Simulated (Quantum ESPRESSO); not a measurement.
## SrFe2As2: orders under volume

Aim: follow moments and order energies of SrFe2As2 with volume.

Main program and level: Quantum ESPRESSO 7.5; PBE; plane waves with GBRV 1.5 PBE potentials, no spin-orbit coupling.

## (1) Starting point

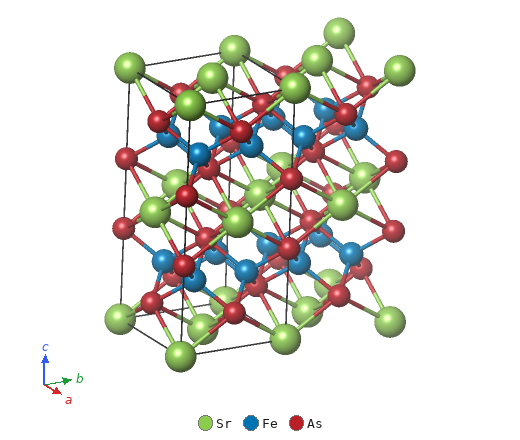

The cell as given, slightly off an axis (strontium green, iron blue, arsenic red). 1×2×1 cells are drawn. This picture shows the conventional cell, with its axes. Some periodic images of atoms are drawn too.

Coordinates:

```cif
data_structure
_symmetry_space_group_name_H-M 'Fmmm'
_symmetry_Int_Tables_number 69
_cell_length_a 5.5175
_cell_length_b 5.5783
_cell_length_c 12.2965
_cell_angle_alpha 90.000
_cell_angle_beta 90.000
_cell_angle_gamma 90.000
_cell_volume 378.47
loop_
_atom_site_label
_atom_site_type_symbol
_atom_site_symmetry_multiplicity
_atom_site_Wyckoff_symbol
_atom_site_fract_x
_atom_site_fract_y
_atom_site_fract_z
_atom_site_occupancy
Sr1 Sr 4 a 0.00000 0.00000 0.00000 1
Fe1 Fe 8 f 0.75000 0.25000 0.25000 1
As1 As 8 i 0.00000 0.00000 0.36120 1
```

The cell comes from the Crystallography Open Database.

## (2) Volume 0.92, ferro ++

All lengths scale alike; the factor is that of the volume. Atoms keep their fractional places. Seeded atoms are those given a starting moment.

pw.in reads:

```
&CONTROL
  calculation = 'scf'
  prefix = 'pwscf'
  outdir = './tmp'
  pseudo_dir = './pseudo'
  disk_io = 'nowf'
  tprnfor = .true.
  tstress = .true.
/
&SYSTEM
  ibrav = 0
  celldm(1) = 8
  nat = 5
  ntyp = 3
  ecutwfc = 40
  ecutrho = 280
  nbnd = 38
  occupations = 'smearing'
  smearing = 'fd'
  degauss = 0.00367493
  nspin = 2
  starting_magnetization(1) = 0
  starting_magnetization(2) = 0.175
  starting_magnetization(3) = 0
/
&ELECTRONS
  conv_thr = 1d-08
  electron_maxstep = 150
  mixing_beta = 0.3
/
ATOMIC_SPECIES
Sr     87.6200 sr_pbe_v1.uspp.F.UPF
Fe     55.8450 fe_pbe_v1.5.uspp.F.UPF
As     74.9216 as_pbe_v1.uspp.F.UPF
CELL_PARAMETERS alat
   0.0000000000000    0.6407815918653    1.4125039607705
   0.6337974711136    0.0000000000000    1.4125039607705
   0.6337974711136    0.6407815918653    0.0000000000000
ATOMIC_POSITIONS crystal
Sr      0.0000000000    0.0000000000    0.0000000000
Fe      0.7500000000    0.7500000000    0.7500000000
Fe      0.2500000000    0.2500000000    0.2500000000
As      0.3612000000    0.3612000000    0.6388000000
As      0.6388000000    0.6388000000    0.3612000000
K_POINTS automatic
8 8 8 0 0 0
```

Launch:

```bash
> OMP_NUM_THREADS=1 mpirun -n 4 pw.x -nk 4 -in pw.in > pw.out
```

What it wrote:

```text
Program PWSCF v.7.5 starts

     Message from routine setup:
     using ibrav=0 with symmetry is DISCOURAGED, use correct ibrav instead

     K-points division:     npool     =       4
     Subspace diagonalization in iterative solution of the eigenvalue problem:

     bravais-lattice index     =            0
     lattice parameter (alat)  =       8.0000  a.u.
     unit-cell volume          =     587.4219 (a.u.)^3
     number of atoms/cell      =            5
     number of atomic types    =            3
     number of electrons       =        52.00
     number of Kohn-Sham states=           38
     kinetic-energy cutoff     =      40.0000  Ry
     charge density cutoff     =     280.0000  Ry
     scf convergence threshold =      1.0E-08
     mixing beta               =       0.3000
     number of iterations used =            8  plain     mixing
     Exchange-correlation= SLA  PW   PBE  PBE
                           (   1   4   3   4   0   0   0)

     celldm(1)=   8.000000  celldm(2)=   0.000000  celldm(3)=   0.000000
     celldm(4)=   0.000000  celldm(5)=   0.000000  celldm(6)=   0.000000

     crystal axes: (cart. coord. in units of alat)
               a(1) = (   0.000000   0.640782   1.412504 )
               a(2) = (   0.633797   0.000000   1.412504 )
               a(3) = (   0.633797   0.640782   0.000000 )

     reciprocal axes: (cart. coord. in units 2 pi/alat)
               b(1) = ( -0.788896  0.780297  0.353981 )
               b(2) = (  0.788896 -0.780297  0.353981 )
               b(3) = (  0.788896  0.780297 -0.353981 )

     PseudoPot. # 1 for Sr read from file:
     sr_pbe_v1.uspp.F.UPF
     Pseudo is Ultrasoft + core correction, Zval = 10.0

     PseudoPot. # 2 for Fe read from file:
     fe_pbe_v1.5.uspp.F.UPF
     Pseudo is Ultrasoft + core correction, Zval = 16.0

     PseudoPot. # 3 for As read from file:
     as_pbe_v1.uspp.F.UPF
     Pseudo is Ultrasoft + core correction, Zval =  5.0

     atomic species   valence    mass     pseudopotential
     Sr               10.00    87.62000     Sr( 1.00)
     Fe               16.00    55.84500     Fe( 1.00)
     As                5.00    74.92160     As( 1.00)

     Starting magnetic structure
     atomic species   magnetization
     Sr              0.000
     Fe              0.175
     As              0.000

      8 Sym. Ops., with inversion, found

   Cartesian axes

     site n.     atom                  positions (alat units)
         1        Sr     tau(   1) = (   0.0000000   0.0000000   0.0000000  )
         2        Fe     tau(   2) = (   0.9506962   0.9611724   2.1187559  )
         3        Fe     tau(   3) = (   0.3168987   0.3203908   0.7062520  )
         4        As     tau(   4) = (   0.6337975   0.6407816   1.0203929  )
         5        As     tau(   5) = (   0.6337975   0.6407816   1.8046151  )

     number of k points=    95  Fermi-Dirac smearing, width (Ry)=  0.0037
                       cart. coord. in units 2pi/alat
        k(    1) = (   0.0000000   0.0000000   0.0000000), wk =   0.0019531
        k(    2) = (   0.0986119   0.0975371  -0.0442477), wk =   0.0156250
        k(    3) = (   0.1972239   0.1950743  -0.0884953), wk =   0.0156250
        k(    4) = (   0.2958358   0.2926114  -0.1327430), wk =   0.0156250
        k(    5) = (  -0.3944478  -0.3901485   0.1769907), wk =   0.0078125
        [... 90 further k-points ...]

     Dense  grid:    46457 G-vectors     FFT dimensions: (  72,  72,  40)

     Smooth grid:    20089 G-vectors     FFT dimensions: (  50,  50,  30)

     Check: negative core charge=   -0.000016
     Generating pointlists ...
     new r_m :   0.3074 (alat units)  2.4594 (a.u.) for type    1
     new r_m :   0.2266 (alat units)  1.8128 (a.u.) for type    2
     new r_m :   0.2266 (alat units)  1.8128 (a.u.) for type    3

     Initial potential from superposition of free atoms

     starting charge      49.9658, renormalised to      52.0000

     negative rho (up, down):  3.320E-02 3.321E-02
     Starting wfcs are   47 randomized atomic wfcs

     Self-consistent Calculation

     iteration #  1     ecut=    40.00 Ry     beta= 0.30
     Davidson diagonalization with overlap
     ethr =  1.00E-02,  avg # of iterations =  3.3

     negative rho (up, down):  3.248E-02 3.250E-02

     total energy              =    -651.42776417 Ry
     estimated scf accuracy    <       1.23942937 Ry

     total magnetization       =     3.37 Bohr mag/cell
     absolute magnetization    =     3.79 Bohr mag/cell

     iteration #  2     ecut=    40.00 Ry     beta= 0.30
     Davidson diagonalization with overlap
     ethr =  2.38E-03,  avg # of iterations =  2.1

     negative rho (up, down):  3.235E-02 3.236E-02

     total energy              =    -651.43728232 Ry
     estimated scf accuracy    <       0.43753661 Ry

     total magnetization       =     4.16 Bohr mag/cell
     absolute magnetization    =     4.46 Bohr mag/cell

     [... further iterations left out ...]

     iteration # 32     ecut=    40.00 Ry     beta= 0.30
     Davidson diagonalization with overlap
     ethr =  2.02E-10,  avg # of iterations =  1.8

     negative rho (up, down):  3.299E-02 3.298E-02

     total energy              =    -651.55669585 Ry
     estimated scf accuracy    <       0.00000001 Ry

     total magnetization       =     0.99 Bohr mag/cell
     absolute magnetization    =     1.17 Bohr mag/cell

     iteration # 33     ecut=    40.00 Ry     beta= 0.30
     Davidson diagonalization with overlap
     ethr =  2.03E-11,  avg # of iterations =  3.7

     negative rho (up, down):  3.299E-02 3.297E-02

     Magnetic moment per site  (integrated on atomic sphere of radius R)
     atom   1 (R=0.307)  charge=  8.2001  magn=  0.0016
     atom   2 (R=0.227)  charge= 14.1813  magn=  0.5081
     atom   3 (R=0.227)  charge= 14.1813  magn=  0.5081
     atom   4 (R=0.227)  charge=  2.4724  magn= -0.0238
     atom   5 (R=0.227)  charge=  2.4724  magn= -0.0238

     End of self-consistent calculation

     Number of k-points >= 100: set verbosity='high' to print the bands.

     the Fermi energy is    12.2493 ev

!    total energy              =    -651.55669590 Ry
     estimated scf accuracy    <          2.6E-09 Ry
     smearing contrib. (-TS)   =      -0.00261890 Ry
     internal energy E=F+TS    =    -651.55407699 Ry

     The total energy is F=E-TS. E is the sum of the following terms:
     one-electron contribution =    -442.14379790 Ry
     hartree contribution      =     244.58530517 Ry
     xc contribution           =    -140.18850845 Ry
     ewald contribution        =    -313.80707582 Ry

     total magnetization       =     0.99 Bohr mag/cell
     absolute magnetization    =     1.17 Bohr mag/cell

     convergence has been achieved in  33 iterations

     negative rho (up, down):  3.299E-02 3.297E-02

     Forces acting on atoms (cartesian axes, Ry/au):

     atom    1 type  1   force =     0.00000000   -0.00000000    0.00000000
     atom    2 type  2   force =    -0.00000000    0.00000000   -0.00000000
     atom    3 type  2   force =    -0.00000000    0.00000000    0.00000000
     atom    4 type  3   force =     0.00000000    0.00000000   -0.02076607
     atom    5 type  3   force =    -0.00000000    0.00000000    0.02076607

     Total force =     0.029368     Total SCF correction =     0.000019

     Computing stress (Cartesian axis) and pressure

     negative rho (up, down):  3.299E-02 3.297E-02
          total   stress  (Ry/bohr**3)                   (kbar)     P=       44.79
   0.00040971   0.00000000  -0.00000000           60.27        0.00       -0.00
   0.00000000   0.00032692  -0.00000000            0.00       48.09       -0.00
   0.00000000  -0.00000000   0.00017680            0.00       -0.00       26.01

=------------------------------------------------------------------------------=
   JOB DONE.
=------------------------------------------------------------------------------=
```

The job ended after 6.4 min (4 MPI ranks of Arm Neoverse V1, shared host; peak memory 0.8 GiB).

Spin moment in the atom's sphere by atom:

| atom | spin moment in the atom's sphere (μB) |
| --- | --- |
| Sr1 | 0.002 |
| Fe2 | 0.508 |
| Fe3 | 0.508 |
| As4 | -0.024 |
| As5 | -0.024 |

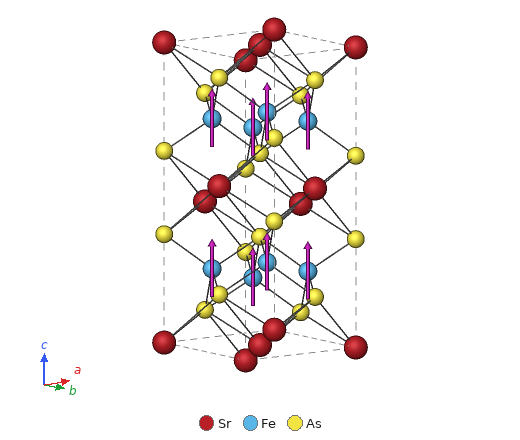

Spin moment in the atom's sphere as arrows, the longest 0.508 μB. Up and down stand for the sign. Arrows give size and sign along the axis of quantisation, drawn up and down the page. Some periodic images of atoms are drawn too.

Read from the output:

```
smearing term TS       : 0.03563 eV
pressure               : 4.479 GPa
magnetization          : 0.985 μB
absolute magnetization : 1.173 μB
final state            : ferromagnetic
```

## (3) Volume 0.92, antiferro +-

Edit pw.in of step 2 so:

```diff
@@ -13,6 +13,6 @@
   nat = 5
-  ntyp = 3
+  ntyp = 4
   ecutwfc = 40
   ecutrho = 280
-  nbnd = 38
+  nbnd = 36
   occupations = 'smearing'
@@ -23,3 +23,4 @@
   starting_magnetization(2) = 0.175
-  starting_magnetization(3) = 0
+  starting_magnetization(3) = -0.175
+  starting_magnetization(4) = 0
 /
@@ -32,3 +33,4 @@
 Sr     87.6200 sr_pbe_v1.uspp.F.UPF
-Fe     55.8450 fe_pbe_v1.5.uspp.F.UPF
+Fe1    55.8450 fe_pbe_v1.5.uspp.F.UPF
+Fe2    55.8450 fe_pbe_v1.5.uspp.F.UPF
 As     74.9216 as_pbe_v1.uspp.F.UPF
@@ -40,4 +42,4 @@
 Sr      0.0000000000    0.0000000000    0.0000000000
-Fe      0.7500000000    0.7500000000    0.7500000000
-Fe      0.2500000000    0.2500000000    0.2500000000
+Fe1     0.7500000000    0.7500000000    0.7500000000
+Fe2     0.2500000000    0.2500000000    0.2500000000
 As      0.3612000000    0.3612000000    0.6388000000
```

What it wrote:

```text
     [... lines left out ...]
Program PWSCF v.7.5 starts
     [... lines left out ...]
     number of atoms/cell      =            5
     [... lines left out ...]
     number of electrons       =        52.00
     number of Kohn-Sham states=           36
     kinetic-energy cutoff     =      40.0000  Ry
     charge density cutoff     =     280.0000  Ry
     scf convergence threshold =      1.0E-08
     [... lines left out ...]
      4 Sym. Ops. (no inversion) found
     [... lines left out ...]
     number of k points=    95  Fermi-Dirac smearing, width (Ry)=  0.0037
     [... lines left out ...]
     iteration # 19     ecut=    40.00 Ry     beta= 0.30
     [... lines left out ...]
     Magnetic moment per site  (integrated on atomic sphere of radius R)
     atom   1 (R=0.307)  charge=  8.1987  magn=  0.0000
     atom   2 (R=0.227)  charge= 14.1770  magn=  1.2079
     atom   3 (R=0.227)  charge= 14.1769  magn= -1.2082
     atom   4 (R=0.227)  charge=  2.4803  magn= -0.0000
     atom   5 (R=0.227)  charge=  2.4803  magn=  0.0000
     [... lines left out ...]
     the Fermi energy is    12.3005 ev
!    total energy              =    -651.55773647 Ry
     estimated scf accuracy    <          6.2E-10 Ry
     smearing contrib. (-TS)   =      -0.00273301 Ry
     [... lines left out ...]
     total magnetization       =    -0.00 Bohr mag/cell
     absolute magnetization    =     2.76 Bohr mag/cell
     convergence has been achieved in  19 iterations
     [... lines left out ...]
     Total force =     0.020271     Total SCF correction =     0.000002
     [... lines left out ...]
          total   stress  (Ry/bohr**3)                   (kbar)     P=       64.91
     [... lines left out ...]
```

Wall time 3.9 min (4 MPI ranks); peak memory 0.8 GiB; 16 min of CPU time.

Spin moment in the atom's sphere by atom:

| atom | spin moment in the atom's sphere (μB) |
| --- | --- |
| Sr1 | 0.00 |
| Fe2 | 1.21 |
| Fe3 | -1.21 |
| As4 | 0.00 |
| As5 | 0.00 |

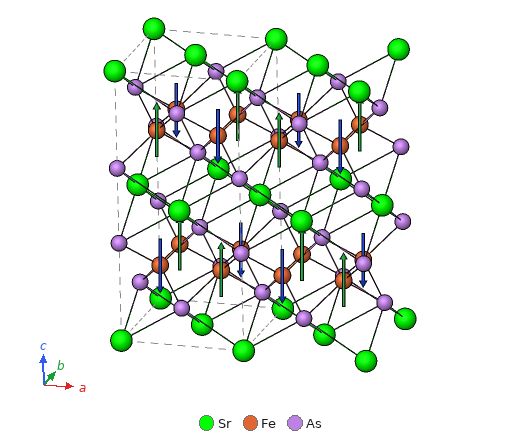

Spin moment in the atom's sphere as arrows, the longest 1.21 μB. Up and down stand for the sign. Arrows give size and sign along the axis of quantisation, drawn up and down the page. The two directions have two colours. 2×1×1 conventional cells are drawn. Some periodic images of atoms are drawn too.

Numbers from this step:

```
smearing term TS       : 0.03718 eV
pressure               : 6.490 GPa
magnetization          : 0 μB
absolute magnetization : 2.763 μB
final state            : antiferromagnetic
```

## (4) Volume 0.92, no spin polarisation

Edit pw.in of step 3 so:

```diff
@@ -13,3 +13,3 @@
   nat = 5
-  ntyp = 4
+  ntyp = 3
   ecutwfc = 40
@@ -20,7 +20,2 @@
   degauss = 0.00367493
-  nspin = 2
-  starting_magnetization(1) = 0
-  starting_magnetization(2) = 0.175
-  starting_magnetization(3) = -0.175
-  starting_magnetization(4) = 0
 /
@@ -33,4 +28,3 @@
 Sr     87.6200 sr_pbe_v1.uspp.F.UPF
-Fe1    55.8450 fe_pbe_v1.5.uspp.F.UPF
-Fe2    55.8450 fe_pbe_v1.5.uspp.F.UPF
+Fe     55.8450 fe_pbe_v1.5.uspp.F.UPF
 As     74.9216 as_pbe_v1.uspp.F.UPF
@@ -42,4 +36,4 @@
 Sr      0.0000000000    0.0000000000    0.0000000000
-Fe1     0.7500000000    0.7500000000    0.7500000000
-Fe2     0.2500000000    0.2500000000    0.2500000000
+Fe      0.7500000000    0.7500000000    0.7500000000
+Fe      0.2500000000    0.2500000000    0.2500000000
 As      0.3612000000    0.3612000000    0.6388000000
```

What it wrote:

```text
     [... lines left out ...]
Program PWSCF v.7.5 starts
     [... lines left out ...]
     number of atoms/cell      =            5
     [... lines left out ...]
     number of electrons       =        52.00
     number of Kohn-Sham states=           36
     kinetic-energy cutoff     =      40.0000  Ry
     charge density cutoff     =     280.0000  Ry
     scf convergence threshold =      1.0E-08
     [... lines left out ...]
      8 Sym. Ops., with inversion, found
     [... lines left out ...]
     number of k points=    95  Fermi-Dirac smearing, width (Ry)=  0.0037
     [... lines left out ...]
     iteration # 12     ecut=    40.00 Ry     beta= 0.30
     [... lines left out ...]
     the Fermi energy is    12.2259 ev
!    total energy              =    -651.55563878 Ry
     estimated scf accuracy    <          1.4E-09 Ry
     smearing contrib. (-TS)   =      -0.00308052 Ry
     [... lines left out ...]
     convergence has been achieved in  12 iterations
     [... lines left out ...]
     Total force =     0.040320     Total SCF correction =     0.000010
     [... lines left out ...]
          total   stress  (Ry/bohr**3)                   (kbar)     P=       42.38
     [... lines left out ...]
```

Wall time 79 s (4 MPI ranks); peak memory 0.56 GiB; 5.2 min of CPU time.

Numbers from this step:

| Quantity | Value |
| --- | --- |
| smearing term TS | 0.04191 eV |
| pressure | 4.238 GPa |
| final state | non-magnetic (no spin polarisation) |

[end of part 1 of 2]

[Logs and program files are shortened in this print: banners, set-up blocks, solver, clock and traceback lines can be left out without a mark of their own.]

[Logs are printed without paths, hosts, clocks, repeated set-up lines and the standing remarks that a program may print on its own settings, such as how far it seeks lower states.]

[Hosts, paths, dates, database ids (printed as entryN), source tags and the programs' standing remarks are cut or masked in the printed files.]

[Where a cell is said to come from a database of computed structures, the database is the Materials Project.]
